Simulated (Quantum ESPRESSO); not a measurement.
Run report: HfB₂, band-structure run

The run: band-structure run of HfB₂ (P6/mmm, 3 atoms in the cell). Method and program: Kohn-Sham DFT of a periodic cell, r2SCAN, SG15 PBE 1.2, no spin polarisation (Quantum ESPRESSO 7.5).

The structure derives from an entry of the Crystallography Open Database.

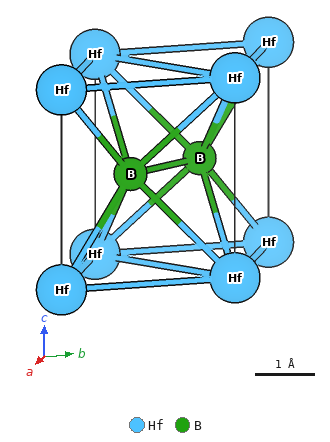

Fig. 1: The structure (ball-and-stick view of the cell of the calculation, seen slightly off an axis). An atom can appear more than once, as a periodic image. Near neighbours in the periodic cell (some may lie outside the picture): Hf has 12 B at 2.51 Å and 6 Hf at 3.14 Å; B has 3 B at 1.81 Å and 6 Hf at 2.51 Å.

**Input file**
```
&CONTROL
  calculation = 'scf'
  prefix = 'pwscf'
  outdir = './tmp'
  pseudo_dir = './pseudo'
  tprnfor = .true.
  tstress = .true.
  disk_io = 'low'
/
&SYSTEM
  ibrav = 0
  celldm(1) = 8
  nat = 3
  ntyp = 2
  ecutwfc = 70
  nbnd = 24
  input_dft = 'r2scan'
  occupations = 'smearing'
  smearing = 'fd'
  degauss = 0.00367493
  nosym = .true.
/
&ELECTRONS
  conv_thr = 1d-08
  electron_maxstep = 120
  mixing_beta = 0.5
/
ATOMIC_SPECIES
Hf   178.4900 Hf_ONCV_PBE-1.2.upf
B     10.8100 B_ONCV_PBE-1.2.upf
CELL_PARAMETERS alat
  0.7417175039156   0.0000000000000   0.0000000000000
 -0.3708587519578   0.6423462008265   0.0000000000000
  0.0000000000000   0.0000000000000   0.8220308642122
ATOMIC_POSITIONS crystal
Hf     0.0000000000    0.0000000000    0.0000000000
B      0.6666666667    0.3333333333    0.5000000000
B      0.3333333333    0.6666666667    0.5000000000
K_POINTS automatic
8 8 6 0 0 0
```

**File bands.in**
```
&CONTROL
  calculation = 'bands'
  prefix = 'pwscf'
  outdir = './tmp'
  pseudo_dir = './pseudo'
  disk_io = 'low'
  verbosity = 'high'
/
&SYSTEM
  ibrav = 0
  celldm(1) = 8
  nat = 3
  ntyp = 2
  ecutwfc = 70
  nbnd = 24
  input_dft = 'r2scan'
  occupations = 'smearing'
  smearing = 'fd'
  degauss = 0.00367493
  nosym = .true.
/
&ELECTRONS
  conv_thr = 1d-08
  electron_maxstep = 120
  mixing_beta = 0.5
  diago_full_acc = .true.
  startingwfc = 'random'
/
ATOMIC_SPECIES
Hf   178.4900 Hf_ONCV_PBE-1.2.upf
B     10.8100 B_ONCV_PBE-1.2.upf
CELL_PARAMETERS alat
  0.7417175039156   0.0000000000000   0.0000000000000
 -0.3708587519578   0.6423462008265   0.0000000000000
  0.0000000000000   0.0000000000000   0.8220308642122
ATOMIC_POSITIONS crystal
Hf     0.0000000000    0.0000000000    0.0000000000
B      0.6666666667    0.3333333333    0.5000000000
B      0.3333333333    0.6666666667    0.5000000000
K_POINTS crystal
60
 0.0000000000  0.0000000000  0.0000000000 1
 0.0714285714  0.0000000000  0.0000000000 1
 0.1428571429  0.0000000000  0.0000000000 1
 0.2142857143  0.0000000000  0.0000000000 1
 0.2857142857  0.0000000000  0.0000000000 1
 0.3571428571  0.0000000000  0.0000000000 1
 0.4285714286  0.0000000000  0.0000000000 1
 0.5000000000  0.0000000000  0.0000000000 1
 0.4444444444  0.1111111111  0.0000000000 1
 0.3888888889  0.2222222222  0.0000000000 1
 0.3333333333  0.3333333333  0.0000000000 1
 0.2916666667  0.2916666667  0.0000000000 1
 0.2500000000  0.2500000000  0.0000000000 1
 0.2083333333  0.2083333333  0.0000000000 1
 0.1666666667  0.1666666667  0.0000000000 1
 0.1250000000  0.1250000000  0.0000000000 1
 0.0833333333  0.0833333333  0.0000000000 1
 0.0416666667  0.0416666667  0.0000000000 1
 0.0000000000  0.0000000000  0.0000000000 1
 0.0000000000  0.0000000000  0.1000000000 1
 0.0000000000  0.0000000000  0.2000000000 1
 0.0000000000  0.0000000000  0.3000000000 1
 0.0000000000  0.0000000000  0.4000000000 1
 0.0000000000  0.0000000000  0.5000000000 1
 0.0625000000  0.0000000000  0.5000000000 1
 0.1250000000  0.0000000000  0.5000000000 1
 0.1875000000  0.0000000000  0.5000000000 1
 0.2500000000  0.0000000000  0.5000000000 1
 0.3125000000  0.0000000000  0.5000000000 1
 0.3750000000  0.0000000000  0.5000000000 1
 0.4375000000  0.0000000000  0.5000000000 1
 0.5000000000  0.0000000000  0.5000000000 1
 0.4583333333  0.0833333333  0.5000000000 1
 0.4166666667  0.1666666667  0.5000000000 1
 0.3750000000  0.2500000000  0.5000000000 1
 0.3333333333  0.3333333333  0.5000000000 1
 0.3000000000  0.3000000000  0.5000000000 1
 0.2666666667  0.2666666667  0.5000000000 1
 0.2333333333  0.2333333333  0.5000000000 1
 0.2000000000  0.2000000000  0.5000000000 1
 0.1666666667  0.1666666667  0.5000000000 1
 0.1333333333  0.1333333333  0.5000000000 1
 0.1000000000  0.1000000000  0.5000000000 1
 0.0666666667  0.0666666667  0.5000000000 1
 0.0333333333  0.0333333333  0.5000000000 1
 0.0000000000  0.0000000000  0.5000000000 1
 0.5000000000  0.0000000000  0.5000000000 1
 0.5000000000  0.0000000000  0.4166666667 1
 0.5000000000  0.0000000000  0.3333333333 1
 0.5000000000  0.0000000000  0.2500000000 1
 0.5000000000  0.0000000000  0.1666666667 1
 0.5000000000  0.0000000000  0.0833333333 1
 0.5000000000  0.0000000000  0.0000000000 1
 0.3333333333  0.3333333333  0.0000000000 1
 0.3333333333  0.3333333333  0.0833333333 1
 0.3333333333  0.3333333333  0.1666666667 1
 0.3333333333  0.3333333333  0.2500000000 1
 0.3333333333  0.3333333333  0.3333333333 1
 0.3333333333  0.3333333333  0.4166666667 1
 0.3333333333  0.3333333333  0.5000000000 1
```

Launch command:
```bash
OMP_NUM_THREADS=1 mpirun -n 2 pw.x -nk 2 -in pw.in > pw.out
OMP_NUM_THREADS=1 mpirun -n 2 pw.x -nk 2 -in bands.in > bands.out
```

**The program's output**
```
This program is part of the open-source Quantum ESPRESSO suite
     for quantum simulation of materials; please cite
         "P. Giannozzi et al., J. Phys.:Condens. Matter 21 395502 (2009);
         "P. Giannozzi et al., J. Phys.:Condens. Matter 29 465901 (2017);
         "P. Giannozzi et al., J. Chem. Phys. 152 154105 (2020);
          URL
     in publications or presentations arising from this work. More details at

     IMPORTANT: XC functional enforced from input :
     Exchange-correlation= R2SCAN
                           (   0   0   0   0   0 497 498)
     Any further DFT definition will be discarded
     Please, verify this is what you really want

     K-points division:     npool     =       2
     Subspace diagonalization in iterative solution of the eigenvalue problem:
     a serial algorithm will be used

     G-vector sticks info
     --------------------
     sticks:   dense  smooth     PW     G-vecs:    dense   smooth      PW
     Sum         673     673    211                15971    15971    2893

     Using Slab Decomposition

     bravais-lattice index     =            0
     lattice parameter (alat)  =       8.0000  a.u.
     unit-cell volume          =     200.5237 (a.u.)^3
     number of atoms/cell      =            3
     number of atomic types    =            2
     number of electrons       =        32.00
     number of Kohn-Sham states=           24
     kinetic-energy cutoff     =      70.0000  Ry
     charge density cutoff     =     280.0000  Ry
     scf convergence threshold =      1.0E-08
     mixing beta               =       0.5000
     number of iterations used =            8  plain     mixing
     Exchange-correlation= R2SCAN
                           (   0   0   0   0   0 497 498)

     celldm(1)=   8.000000  celldm(2)=   0.000000  celldm(3)=   0.000000
     celldm(4)=   0.000000  celldm(5)=   0.000000  celldm(6)=   0.000000

     crystal axes: (cart. coord. in units of alat)
               a(1) = (   0.741718   0.000000   0.000000 )
               a(2) = (  -0.370859   0.642346   0.000000 )
               a(3) = (   0.000000   0.000000   0.822031 )

     reciprocal axes: (cart. coord. in units 2 pi/alat)
               b(1) = (  1.348222  0.778396 -0.000000 )
               b(2) = (  0.000000  1.556793  0.000000 )
               b(3) = (  0.000000 -0.000000  1.216499 )

     PseudoPot. # 1 for Hf read from file:
     Hf_ONCV_PBE-1.2.upf
     Pseudo is Norm-conserving, Zval = 26.0
     Generated using ONCVPSP code by D. R. Hamann
     Using radial grid of  602 points,  8 beta functions with:
                l(1) =   0
                l(2) =   0
                l(3) =   1
                l(4) =   1
                l(5) =   2
                l(6) =   2
                l(7) =   3
                l(8) =   3

     PseudoPot. # 2 for B  read from file:
     B_ONCV_PBE-1.2.upf
     Pseudo is Norm-conserving, Zval =  3.0
     Generated using ONCVPSP code by D. R. Hamann
     Using radial grid of  602 points,  4 beta functions with:
                l(1) =   0
                l(2) =   0
                l(3) =   1
                l(4) =   1

     atomic species   valence    mass     pseudopotential
     Hf               26.00   178.49000     Hf( 1.00)
     B                 3.00    10.81000     B ( 1.00)

     No symmetry found

   Cartesian axes

     site n.     atom                  positions (alat units)
         1        Hf     tau(   1) = (   0.0000000   0.0000000   0.0000000  )
         2        B      tau(   2) = (   0.3708588   0.2141154   0.4110154  )
         3        B      tau(   3) = (  -0.0000000   0.4282308   0.4110154  )

     number of k points=   196  Fermi-Dirac smearing, width (Ry)=  0.0037

     Number of k-points >= 100: set verbosity='high' to print them.

     Dense  grid:    15971 G-vectors     FFT dimensions: (  32,  32,  36)

     WARNING: libxc functional with ID  497 depends
      on external parameters: check the user_guide of
      QE if you need to modify them or to check their
      default values.

     WARNING: libxc functional with ID  498 depends
      on external parameters: check the user_guide of
      QE if you need to modify them or to check their
      default values.

     Initial potential from superposition of free atoms

     starting charge      31.8443, renormalised to      32.0000
     Starting wfcs are random

     Self-consistent Calculation

     iteration #  1     ecut=    70.00 Ry     beta= 0.50
     Davidson diagonalization with overlap
     ethr =  1.00E-02,  avg # of iterations = 11.5

     total energy              =    -457.44474740 Ry
     estimated scf accuracy    <      57.79262648 Ry

     iteration #  2     ecut=    70.00 Ry     beta= 0.50
     Davidson diagonalization with overlap
     ethr =  1.00E-02,  avg # of iterations =  1.0

     total energy              =    -457.72825726 Ry
     estimated scf accuracy    <      19.59655438 Ry

     iteration #  3     ecut=    70.00 Ry     beta= 0.50
     Davidson diagonalization with overlap
     ethr =  1.00E-02,  avg # of iterations =  1.0

     total energy              =    -457.73259809 Ry
     estimated scf accuracy    <       0.37830985 Ry

     iteration #  4     ecut=    70.00 Ry     beta= 0.50
     Davidson diagonalization with overlap
     ethr =  1.18E-03,  avg # of iterations =  1.1

     total energy              =    -457.75476362 Ry
     estimated scf accuracy    <       0.00158972 Ry

     iteration #  5     ecut=    70.00 Ry     beta= 0.50
     Davidson diagonalization with overlap
     ethr =  4.97E-06,  avg # of iterations =  7.1

     total energy              =    -457.75522196 Ry
     estimated scf accuracy    <       0.00298210 Ry

     iteration #  6     ecut=    70.00 Ry     beta= 0.50
     Davidson diagonalization with overlap
     ethr =  4.97E-06,  avg # of iterations =  1.0

     total energy              =    -457.75524239 Ry
     estimated scf accuracy    <       0.00027484 Ry

     iteration #  7     ecut=    70.00 Ry     beta= 0.50
     Davidson diagonalization with overlap
     ethr =  8.59E-07,  avg # of iterations =  1.1

     total energy              =    -457.75524741 Ry
     estimated scf accuracy    <       0.00001092 Ry

     iteration #  8     ecut=    70.00 Ry     beta= 0.50
     Davidson diagonalization with overlap
     ethr =  3.41E-08,  avg # of iterations =  1.0

     total energy              =    -457.75524780 Ry
     estimated scf accuracy    <       0.00001521 Ry

     iteration #  9     ecut=    70.00 Ry     beta= 0.50
     Davidson diagonalization with overlap
     ethr =  3.41E-08,  avg # of iterations =  1.0

     total energy              =    -457.75524789 Ry
     estimated scf accuracy    <       0.00000072 Ry

     iteration # 10     ecut=    70.00 Ry     beta= 0.50
     Davidson diagonalization with overlap
     ethr =  2.24E-09,  avg # of iterations =  1.0

     total energy              =    -457.75524790 Ry
     estimated scf accuracy    <       0.00000004 Ry

     iteration # 11     ecut=    70.00 Ry     beta= 0.50
     Davidson diagonalization with overlap
     ethr =  1.28E-10,  avg # of iterations =  1.2

     total energy              =    -457.75524790 Ry
     estimated scf accuracy    <       0.00000002 Ry

     iteration # 12     ecut=    70.00 Ry     beta= 0.50
     Davidson diagonalization with overlap
     ethr =  6.21E-11,  avg # of iterations =  1.0

     End of self-consistent calculation

     Number of k-points >= 100: set verbosity='high' to print the bands.

     the Fermi energy is    23.6035 ev

!    total energy              =    -457.75524790 Ry
     estimated scf accuracy    <          2.6E-10 Ry
     smearing contrib. (-TS)   =      -0.00016595 Ry
     internal energy E=F+TS    =    -457.75508195 Ry

     The total energy is F=E-TS. E is the sum of the following terms:
     one-electron contribution =    -151.38112711 Ry
     hartree contribution      =     112.35963708 Ry
     xc contribution           =     -41.90585355 Ry
     ewald contribution        =    -376.82773837 Ry

     convergence has been achieved in  12 iterations

     Forces acting on atoms (cartesian axes, Ry/au):

     atom    1 type  1   force =     0.00000180   -0.00000024   -0.00000305
     atom    2 type  2   force =    -0.00000092    0.00000009    0.00000153
     atom    3 type  2   force =    -0.00000088    0.00000016    0.00000152

     Total force =     0.000004     Total SCF correction =     0.000007
     SCF correction compared to forces is large: reduce conv_thr to get better values

     Computing stress (Cartesian axis) and pressure

          total   stress  (Ry/bohr**3)                   (kbar)     P=      -85.44
  -0.00053248  -0.00000000  -0.00000000          -78.33       -0.00       -0.00
  -0.00000000  -0.00053248  -0.00000000           -0.00      -78.33       -0.00
  -0.00000000  -0.00000000  -0.00067740           -0.00       -0.00      -99.65

=------------------------------------------------------------------------------=
   JOB DONE.
=------------------------------------------------------------------------------=
```

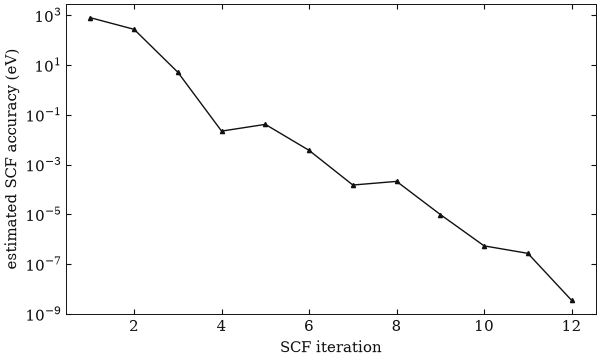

Fig. 2: Convergence of the self-consistent field: estimated SCF accuracy against the iteration. The field takes 12 iterations in all.

**Summary**

```json
{"quantity": "outcome", "value": "converged"}
{"quantity": "space group (tolerance 0.01 Å)", "value": "P6/mmm (191)"}
{"quantity": "electrons treated", "value": "32"}
{"quantity": "free energy", "value": "−6228.0774 eV"}
{"quantity": "Fermi energy", "value": "23.604 eV"}
{"quantity": "gap on the k-point mesh", "value": "none (metallic)"}
{"quantity": "pressure", "value": "−8.54 GPa"}
{"quantity": "largest force (length of the vector)", "value": "under 0.001 eV/Å"}
{"quantity": "hardware", "value": "2 threads of Arm Neoverse V2, 24 GiB of memory available, shared host"}
{"quantity": "wall time", "value": "3.4 min (CPU time 6.8 min)"}
{"quantity": "peak memory", "value": "0.26 GiB"}
```

**Notes**

Further notes kept with the run: potentials made for another functional. Notes on the run: SCF correction compared to forces is large. Points of doubt noted for this run: coarse mesh; potentials made for another functional. Spin–orbit coupling is left out, which matters for Hf. The cell is under a tension of 8.5 GPa at this level, so it is not at its equilibrium volume.
